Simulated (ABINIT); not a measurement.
# TePb (Fm-3m): one start, several treatments of the self-energy

Aim: compare treatments of exchange, screening and correlation for the gap of TePb (Fm-3m).

Main program and level: ABINIT 10.8.3; PBE and many-body steps on it, plane waves.

**What was measured.**

- Gap 0.19 eV: electronic band gap at 4 K; 4 K; bulk crystal (quoted in “Lattice Properties of PbX (X = S, Se, Te): Experimental Studies and ab initio Calculations Including Spin-Orbit Effects”, 2008, arxiv:0808.3152).

- Gap 0.37 eV: thermally activated gap from Seebeck maximum; Seebeck coefficient maximum; bulk crystal (Bridgman-grown p-type crystal, maximum near 450-500 K) (“Site-Specific Contributions to the Band Inversion in a Topological Crystalline Insulator”, 2015, arxiv:1506.06328).

- Gap 0.32 eV: direct gap at L; earlier experiment (Expt. column of Table 1); 300 K; bulk crystal (literature value) (quoted in “Electronic band structure of epitaxial PbTe (111) thin films observed by angle-resolved photoemission spectroscopy”, 2017, arxiv:1704.07516).

**1. The starting structure**

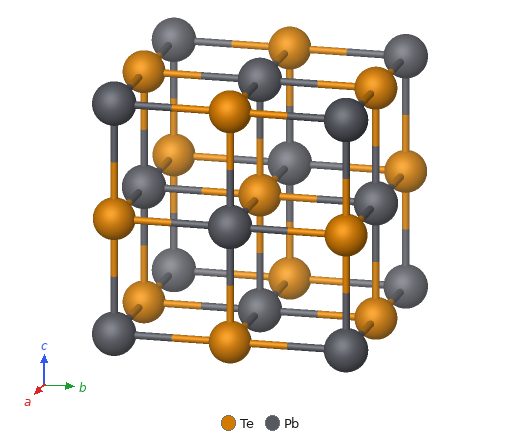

The cell as given, slightly off an axis (tellurium orange, lead dark grey). This picture shows the conventional cell, with its axes. Some periodic images of atoms are drawn too.

Structure file:

```cif
data_structure
_symmetry_space_group_name_H-M 'Fm-3m'
_symmetry_Int_Tables_number 225
_cell_length_a 6.4620
_cell_length_b 6.4620
_cell_length_c 6.4620
_cell_angle_alpha 90.000
_cell_angle_beta 90.000
_cell_angle_gamma 90.000
_cell_volume 269.84
loop_
_atom_site_label
_atom_site_type_symbol
_atom_site_symmetry_multiplicity
_atom_site_Wyckoff_symbol
_atom_site_fract_x
_atom_site_fract_y
_atom_site_fract_z
_atom_site_occupancy
Te1 Te 4 b 0.50000 0.00000 0.00000 1
Pb1 Pb 4 a 0.00000 0.00000 0.00000 1
```

The cell and positions come from the Crystallography Open Database and are kept as given unless a step says otherwise. Spin-orbit coupling is left out unless a step names it.

**2. Empty states on the mesh, 4×4×4 mesh, 304 bands**

This step: ABINIT 10.8.3; DFT, PBE, plane waves, norm-conserving pseudopotentials.

The sums over transitions need many empty states on a uniform mesh; this step solves for them.

run.abi reads:

```
acell 3*1.0 Angstrom
rprim 
  -0.000000000000 3.231000000000 3.231000000000
  3.231000000000 0.000000000000 3.231000000000
  3.231000000000 3.231000000000 0.000000000000
ntypat 2
znucl 52 82
natom 2
typat 1 2
xred 
  0.500000000000 0.500000000000 0.500000000000
  0.000000000000 -0.000000000000 -0.000000000000
pp_dirpath "pseudos"
pseudos "Te.upf, Pb.upf"
ecut 34
ngkpt 4 4 4
nshiftk 1
shiftk 0 0 0
kptopt 1
chksymbreak 0
irdden 1
istwfk *1
nband 304
prtvol 0
optdriver 6
gwr_task "HDIAGO"
paral_kgb 0
occopt 1
indata_prefix "in"
outdata_prefix "out"
tmpdata_prefix "tmp"
```

Launch:

```console
OMP_NUM_THREADS=1 mpirun -n 4 abinit run.abi > log
```

The log of the run:

```text
.Version 10.8.3 of ABINIT. v10.8.2 released Aug 2026.

 Symmetries : space group Fm -3 m (#225); Bravais cF (face-center cubic)
[... echo of the input left out ...]
== DATASET  1 ==================================================================
-   mpi_nproc: 4, omp_nthreads: 1 (-1 if OMP is not activated)

--- !DatasetInfo
iteration_state: {dtset: 1, }
dimensions: {natom: 2, nkpt: 8, mband: 304, nsppol: 1, nspinor: 1, nspden: 1, mpw: 4338, }
cutoff_energies: {ecut:  34.0, pawecutdg:  -1.0, }
[...]
Direct band gap semiconductor
 Fundamental gap:     0.736 (eV)
   VBM:     4.179 (eV) at k: [ 5.0000E-01,  0.0000E+00,  0.0000E+00]
   CBM:     4.915 (eV) at k: [ 5.0000E-01,  0.0000E+00,  0.0000E+00]
 Direct gap:         0.736 (eV) at k: [ 5.0000E-01,  0.0000E+00,  0.0000E+00]

== END DATASET(S) ==============================================================
================================================================================

 -outvars: echo values of variables after computation  --------
           etotal      0.0000000000E+00
            nband         304
             nkpt           8
          spgroup         225
 [... the other variables as echoed above ...]

 Calculation completed.
```

It took 1.9 min on 4 MPI ranks of Arm Neoverse V1, shared host; peak memory 4.3 GiB; 7.4 min of CPU time.

Numbers from this step:

- gap: 0.7358 eV
- k of the valence top: 0.5, 0, 0
- k of the conduction bottom: 0.5, 0, 0
- least direct gap: 0.7358 eV
- k points computed: 8
- lowest point of the top converged band, above the valence top: 137.3832 eV

On this mesh the gap is 0.736 eV.

The density comes from a self-consistent run that is not shown.

**3. Screening, 4×4×4 mesh, 296 bands, screening to 228.6 eV**

The RPA dielectric matrix is built and inverted for each q.

This step: RPA screening on PBE, plane waves, norm-conserving pseudopotentials.

Changes to run.abi since step 2:

```diff
@@ -20,10 +20,11 @@
 chksymbreak 0
-irdden 1
 istwfk *1
-nband 304
-prtvol 0
-optdriver 6
-gwr_task "HDIAGO"
-paral_kgb 0
 occopt 1
+irdwfk 1
+optdriver 3
+nband 296
+ecuteps 8.4
+inclvkb 2
+awtr 1
+symchi 1
 indata_prefix "in"
```

The log of the run:

```text
.Version 10.8.3 of ABINIT. v10.8.2 released Aug 2026.

 Symmetries : space group Fm -3 m (#225); Bravais cF (face-center cubic)
[... echo of the input left out ...]
== DATASET  1 ==================================================================
-   mpi_nproc: 4, omp_nthreads: 1 (-1 if OMP is not activated)

--- !DatasetInfo
iteration_state: {dtset: 1, }
dimensions: {natom: 2, nkpt: 8, mband: 296, nsppol: 1, nspinor: 1, nspden: 1, mpw: 4338, }
cutoff_energies: {ecut:  34.0, pawecutdg:  -1.0, }
electrons: {nelect:   3.00000000E+01, charge:   0.00000000E+00, occopt:   1.00000000E+00, tsmear:   1.00000000E-02, }

 SCREENING: Calculation of the susceptibility and dielectric matrices

 Based on a program developped by R.W. Godby, V. Olevano, G. Onida, and L. Reining.
 Incorporated in ABINIT by V. Olevano, G.-M. Rignanese, and M. Torrent.
.Using double precision arithmetic ; gwpc =  8

[... cell and pseudopotentials left out ...]
--------------------------------------------------------------------------------

 ==== K-mesh for the wavefunctions ====
 Number of points in the irreducible wedge :     8
[... list of points left out ...]
 Together with 48 symmetry operations and time-reversal symmetry
 yields    64 points in the full Brillouin Zone.

 ==== Q-mesh for the screening function ====
 Number of points in the irreducible wedge :     8
[... list of points left out ...]
 Together with 48 symmetry operations and time-reversal symmetry
 yields    64 points in the full Brillouin Zone.

 setmesh: FFT mesh size selected  =    36x   36x   36
          total number of points  =        46656

 vcoul_init : cutoff-mode = AUXILIARY_FUNCTION
 q-points for optical limit:   1
     1)      0.000010    0.000020    0.000030

- screening: taking advantage of time-reversal symmetry
- Maximum band index for partially occupied states nbvw = 15
- Remaining bands to be divided among processors   nbcw = 281
- Number of bands treated by each node ~70

 Number of electrons calculated from density =   30.0000; Expected =   30.0000
 average of density, n =  0.065900
 r_s =    1.5358
 omega_plasma =   24.7627 [eV]

 calculating chi0 at frequencies [eV] :
  1    0.000000E+00    0.000000E+00
  2    0.000000E+00    2.476267E+01

--------------------------------------------------------------------------------
  q-point number  1        q = ( 0.000000, 0.000000, 0.000000) [r.l.u.]
--------------------------------------------------------------------------------
[... chi0 elements left out ...]
 For q-point:  0.000010 0.000020 0.000030
  dielectric constant =  38.7306
  dielectric constant without local fields =  41.7513

  Average fulfillment of the sum rule on Im[epsilon] for q-point    1 :    135.02  [%]
[... wings left out ...]
  q-point number  2        q = ( 0.250000, 0.000000, 0.000000) [r.l.u.]
--------------------------------------------------------------------------------
[... chi0 elements left out ...]
  Average fulfillment of the sum rule on Im[epsilon] for q-point    2 :    163.02  [%]

 [... 6 further q-points ...]
```

Run time: 4.7 min. Hardware: 4 MPI ranks; peak memory 2.6 GiB; 19 min of CPU time.

Numbers from this step:

```yaml
eps_infinity_with_local_fields_on_this_mesh_along_the_program_s_q_direction: 38.73
the_same_without_local_fields: 41.75
plasma_frequency: 24.76 eV
plane_waves_in_the_screening_matrix: 531
```

Local fields lower ε∞ by 7 %.

**4. G0W0, Godby-Needs plasmon pole**

The self-energy is evaluated for the states that the input lists, and the levels follow from it, in one-shot runs by the linearised quasiparticle equation.

This step: G0W0 on PBE, plane waves, norm-conserving pseudopotentials.

Changes to run.abi since step 3:

```diff
@@ -23,8 +23,17 @@
 irdwfk 1
-optdriver 3
+optdriver 4
 nband 296
+gwcalctyp 0
+ecutsigx 34
+symsigma 1
+nkptgw 2
+kptgw 
+  0.5000000000 0.0000000000 0.0000000000
+  0.0000000000 0.0000000000 0.0000000000
+bdgw 
+  13 18
+  13 18
 ecuteps 8.4
-inclvkb 2
-awtr 1
-symchi 1
+irdscr 1
+ppmodel 1
 indata_prefix "in"
```

The log of the run:

```text
.Version 10.8.3 of ABINIT. v10.8.2 released Aug 2026.

 Symmetries : space group Fm -3 m (#225); Bravais cF (face-center cubic)
[... echo of the input left out ...]
== DATASET  1 ==================================================================
-   mpi_nproc: 4, omp_nthreads: 1 (-1 if OMP is not activated)

--- !DatasetInfo
iteration_state: {dtset: 1, }
dimensions: {natom: 2, nkpt: 8, mband: 296, nsppol: 1, nspinor: 1, nspden: 1, mpw: 4338, }
cutoff_energies: {ecut:  34.0, pawecutdg:  -1.0, }
electrons: {nelect:   3.00000000E+01, charge:   0.00000000E+00, occopt:   1.00000000E+00, tsmear:   1.00000000E-02, }

 SIGMA: Calculation of the GW corrections

 Based on a program developped by R.W. Godby, V. Olevano, G. Onida, and L. Reining.
 Incorporated in ABINIT by V. Olevano, G.-M. Rignanese, and M. Torrent.
.Using double precision arithmetic ; gwpc =  8

[... cell and pseudopotentials left out ...]
--------------------------------------------------------------------------------

 ==== K-mesh for the wavefunctions ====
 Number of points in the irreducible wedge :     8
[... list of points left out ...]
 Together with 48 symmetry operations and time-reversal symmetry
 yields    64 points in the full Brillouin Zone.

 ==== Q-mesh for screening function ====
 Number of points in the irreducible wedge :     8
[... list of points left out ...]
 Together with 48 symmetry operations and time-reversal symmetry
 yields    64 points in the full Brillouin Zone.

 vcoul_init : cutoff-mode = AUXILIARY_FUNCTION
 q-points for optical limit:   1
     1)      0.000010    0.000020    0.000030
 setmesh: FFT mesh size selected  =    45x   45x   45
          total number of points  =        91125

 Number of electrons calculated from density =   30.0000; Expected =   30.0000
 average of density, n =  0.065900
 r_s =    1.5358
 omega_plasma =   24.7627 [eV]

 === KS Band Gaps ===
  >>>> For spin  1
   Minimum direct gap =   0.7358 [eV], located at k-point      :   0.5000  0.0000  0.0000
   Fundamental gap    =   0.7358 [eV], Top of valence bands at :   0.5000  0.0000  0.0000
                                       Bottom of conduction at :   0.5000  0.0000  0.0000
 SIGMA fundamental parameters:
 PLASMON POLE MODEL  1
 number of plane-waves for SigmaX                 4285
 number of plane-waves for SigmaC and W            531
 number of plane-waves for wavefunctions          4285
 number of bands                                   296
 number of independent spin polarizations            1
 number of spinorial components                      1
 number of k-points in IBZ                           8
 number of q-points in IBZ                           8
 number of symmetry operations                      48
 number of k-points in BZ                           64
 number of q-points in BZ                           64
 number of frequencies for dSigma/dE                 9
 frequency step for dSigma/dE [eV]                0.25
 number of omega for Sigma on real axis              0
 max omega for Sigma on real axis  [eV]           0.00
 zcut for avoiding poles [eV]                     0.10

 EPSILON^-1 parameters (SCR file):
 dimension of the eps^-1 matrix on file            531
 dimension of the eps^-1 matrix used               531
 number of plane-waves for wavefunctions          4285
 number of bands                                   296
 number of q-points in IBZ                           8
 number of frequencies                               2
 number of real frequencies                          1
 number of imag frequencies                          1

 matrix elements of self-energy operator (all in [eV])

 Perturbative Calculation

--- !SelfEnergy_ee
iteration_state: {dtset: 1, }
kpoint     : [   0.500,    0.000,    0.000, ]
spin       : 1
KS_gap     :    0.736
QP_gap     :    1.117
Delta_QP_KS:    0.381
data: !SigmaeeData |
     Band     E0 <VxcDFT>   SigX SigC(E0)      Z dSigC/dE  Sig(E)    E-E0       E
       13   3.289 -11.806 -14.356   1.377   0.783  -0.277 -12.724  -0.918   2.371
       14   3.289 -11.806 -14.356   1.377   0.783  -0.277 -12.724  -0.918   2.371
       15   4.179 -12.163 -13.776   0.524   0.791  -0.264 -13.025  -0.862   3.317
       16   4.915  -9.781  -7.151  -3.231   0.801  -0.249 -10.262  -0.481   4.434
       17   5.451 -10.045  -7.546  -3.112   0.799  -0.252 -10.534  -0.489   4.961
       18   5.451 -10.045  -7.546  -3.112   0.799  -0.252 -10.534  -0.489   4.961

--- !SelfEnergy_ee
iteration_state: {dtset: 1, }
kpoint     : [   0.000,    0.000,    0.000, ]
spin       : 1
KS_gap     :    5.441
QP_gap     :    5.886
Delta_QP_KS:    0.445
data: !SigmaeeData |
     Band     E0 <VxcDFT>   SigX SigC(E0)      Z dSigC/dE  Sig(E)    E-E0       E
[...]
16   8.279 -10.803  -7.343  -4.197   0.782  -0.278 -11.380  -0.577   7.702
       17   8.279 -10.803  -7.343  -4.197   0.782  -0.278 -11.380  -0.577   7.702
       18   8.279 -10.803  -7.343  -4.197   0.782  -0.278 -11.380  -0.577   7.702

== END DATASET(S) ==============================================================
================================================================================

 -outvars: echo values of variables after computation  --------
           etotal      0.0000000000E+00
            nband         296
             nkpt           8
          spgroup         225
 [... the other variables as echoed above ...]

 Calculation completed.
```

Elapsed: 2.1 min, on 4 MPI ranks; peak memory 2.9 GiB; 8.5 min of CPU time.

Numbers from this step:

```yaml
g0w0_gap_on_the_points_computed: 1.117 eV
starting_gap_on_the_mesh: 0.7358 eV
k_of_the_valence_top: 0.5, 0, 0
k_of_the_conduction_bottom: 0.5, 0, 0
z_at_the_valence_top: 0.791
z_at_the_conduction_bottom: 0.801
least_direct_g0w0_gap_on_the_computed_points: 1.117 eV
```

The gap on the mesh goes from 0.74 eV to 1.12 eV, a correction of +0.38 eV.

**5. G0W0, Hybertsen-Louie plasmon pole**

Changes to run.abi since step 4:

```diff
@@ -37,3 +37,3 @@
 irdscr 1
-ppmodel 1
+ppmodel 2
 indata_prefix "in"
```

The log of the run:

```text
.Version 10.8.3 of ABINIT. v10.8.2 released Aug 2026.

 Symmetries : space group Fm -3 m (#225); Bravais cF (face-center cubic)
[... echo of the input left out ...]
== DATASET  1 ==================================================================
-   mpi_nproc: 4, omp_nthreads: 1 (-1 if OMP is not activated)

--- !DatasetInfo
iteration_state: {dtset: 1, }
dimensions: {natom: 2, nkpt: 8, mband: 296, nsppol: 1, nspinor: 1, nspden: 1, mpw: 4338, }
cutoff_energies: {ecut:  34.0, pawecutdg:  -1.0, }
electrons: {nelect:   3.00000000E+01, charge:   0.00000000E+00, occopt:   1.00000000E+00, tsmear:   1.00000000E-02, }

 SIGMA: Calculation of the GW corrections

 Based on a program developped by R.W. Godby, V. Olevano, G. Onida, and L. Reining.
 Incorporated in ABINIT by V. Olevano, G.-M. Rignanese, and M. Torrent.
.Using double precision arithmetic ; gwpc =  8

[... cell and pseudopotentials left out ...]
--------------------------------------------------------------------------------

 ==== K-mesh for the wavefunctions ====
 Number of points in the irreducible wedge :     8
[... list of points left out ...]
 Together with 48 symmetry operations and time-reversal symmetry
 yields    64 points in the full Brillouin Zone.

 ==== Q-mesh for screening function ====
 Number of points in the irreducible wedge :     8
[... list of points left out ...]
 Together with 48 symmetry operations and time-reversal symmetry
 yields    64 points in the full Brillouin Zone.

 vcoul_init : cutoff-mode = AUXILIARY_FUNCTION
 q-points for optical limit:   1
     1)      0.000010    0.000020    0.000030
 setmesh: FFT mesh size selected  =    45x   45x   45
          total number of points  =        91125

 Number of electrons calculated from density =   30.0000; Expected =   30.0000
[...]
number of omega for Sigma on real axis              0
 max omega for Sigma on real axis  [eV]           0.00
 zcut for avoiding poles [eV]                     0.10

 EPSILON^-1 parameters (SCR file):
 dimension of the eps^-1 matrix on file            531
 dimension of the eps^-1 matrix used               531
 number of plane-waves for wavefunctions          4285
 number of bands                                   296
 number of q-points in IBZ                           8
 number of frequencies                               2
 number of real frequencies                          1
 number of imag frequencies                          1

 matrix elements of self-energy operator (all in [eV])

 Perturbative Calculation

--- !SelfEnergy_ee
iteration_state: {dtset: 1, }
kpoint     : [   0.500,    0.000,    0.000, ]
spin       : 1
KS_gap     :    0.736
QP_gap     :    1.006
Delta_QP_KS:    0.270
data: !SigmaeeData |
     Band     E0 <VxcDFT>   SigX SigC(E0)      Z dSigC/dE  Sig(E)    E-E0       E
       13   3.289 -11.806 -14.356   1.048   0.833  -0.200 -13.058  -1.251   2.038
       14   3.289 -11.806 -14.356   1.048   0.833  -0.200 -13.058  -1.251   2.038
       15   4.179 -12.163 -13.776   0.249   0.838  -0.194 -13.306  -1.143   3.036
[...]
--- !SelfEnergy_ee
iteration_state: {dtset: 1, }
kpoint     : [   0.000,    0.000,    0.000, ]
spin       : 1
KS_gap     :    5.441
QP_gap     :    5.955
Delta_QP_KS:    0.514
data: !SigmaeeData |
     Band     E0 <VxcDFT>   SigX SigC(E0)      Z dSigC/dE  Sig(E)    E-E0       E
[...]
17   8.279 -10.803  -7.343  -4.514   0.834  -0.198 -11.682  -0.879   7.400
       18   8.279 -10.803  -7.343  -4.514   0.834  -0.198 -11.682  -0.879   7.400

== END DATASET(S) ==============================================================
================================================================================

 -outvars: echo values of variables after computation  --------
           etotal      0.0000000000E+00
            nband         296
             nkpt           8
          spgroup         225
 [... the other variables as echoed above ...]

 Calculation completed.
```

It took 2.1 min on 4 MPI ranks; peak memory 2.8 GiB.

This step gave:

| Item | Value |
| --- | --- |
| G0W0 gap on the points computed | 1.006 eV |
| starting gap on the mesh | 0.7358 eV |
| k of the valence top | 0.5, 0, 0 |
| k of the conduction bottom | 0.5, 0, 0 |
| Z at the valence top | 0.838 |
| Z at the conduction bottom | 0.844 |
| least direct G0W0 gap on the computed points | 1.006 eV |

Against G0W0 in ABINIT (4×4×4 mesh, 296 bands, screening to 228.6 eV, Godby-Needs plasmon pole), the gap moves by −0.111 eV.

**6. G0W0, von der Linden-Horsch plasmon pole**

Changes to run.abi since step 5:

```diff
@@ -37,3 +37,3 @@
 irdscr 1
-ppmodel 2
+ppmodel 3
 indata_prefix "in"
```

The log of the run:

```text
.Version 10.8.3 of ABINIT. v10.8.2 released Aug 2026.

 Symmetries : space group Fm -3 m (#225); Bravais cF (face-center cubic)
[... echo of the input left out ...]
== DATASET  1 ==================================================================
-   mpi_nproc: 4, omp_nthreads: 1 (-1 if OMP is not activated)

--- !DatasetInfo
iteration_state: {dtset: 1, }
dimensions: {natom: 2, nkpt: 8, mband: 296, nsppol: 1, nspinor: 1, nspden: 1, mpw: 4338, }
cutoff_energies: {ecut:  34.0, pawecutdg:  -1.0, }
[...]
Band     E0 <VxcDFT>   SigX SigC(E0)      Z dSigC/dE  Sig(E)    E-E0       E
[...]
17   8.279 -10.803  -7.343  -4.591   0.848  -0.180 -11.762  -0.959   7.320
       18   8.279 -10.803  -7.343  -4.591   0.848  -0.180 -11.762  -0.959   7.320

== END DATASET(S) ==============================================================
================================================================================

 -outvars: echo values of variables after computation  --------
           etotal      0.0000000000E+00
            nband         296
             nkpt           8
          spgroup         225
 [... the other variables as echoed above ...]

 Calculation completed.
```

The job ended after 44 s (4 MPI ranks; peak memory 2.6 GiB).

This step gave:

```yaml
g0w0_gap_on_the_points_computed: 1.134 eV
starting_gap_on_the_mesh: 0.7358 eV
k_of_the_valence_top: 0.5, 0, 0
k_of_the_conduction_bottom: 0.5, 0, 0
least_direct_g0w0_gap_on_the_computed_points: 1.134 eV
```

Against G0W0 in ABINIT (4×4×4 mesh, 296 bands, screening to 228.6 eV, Godby-Needs plasmon pole), the gap moves by +0.017 eV.

(Part 1 of 2 ends here.)

[Paths, hosts, dates, memory and timing lines, banners, echoed tables and standing remarks are left out of the program output.]

[Logs are printed without paths, hosts, clocks, repeated set-up lines and the standing remarks that a program may print on its own settings, such as how far it seeks lower states.]

[Runs of the session that timed out or met a known fault of the program may be left out.]

[Hosts, paths, dates, database ids (printed as entryN), source tags and the programs' standing remarks are cut or masked in the printed files.]

[G0W0 gaps are taken among the corrected bands and points alone; a level outside them can change the order at an edge.]

[Where the unnamed code stands beside ABINIT at settings called matched, ABINIT's density can come from a denser mesh and the files from another edition; pairs whose starting gaps differed by over 0.03 eV were left out, so agreement reads better than it is.]
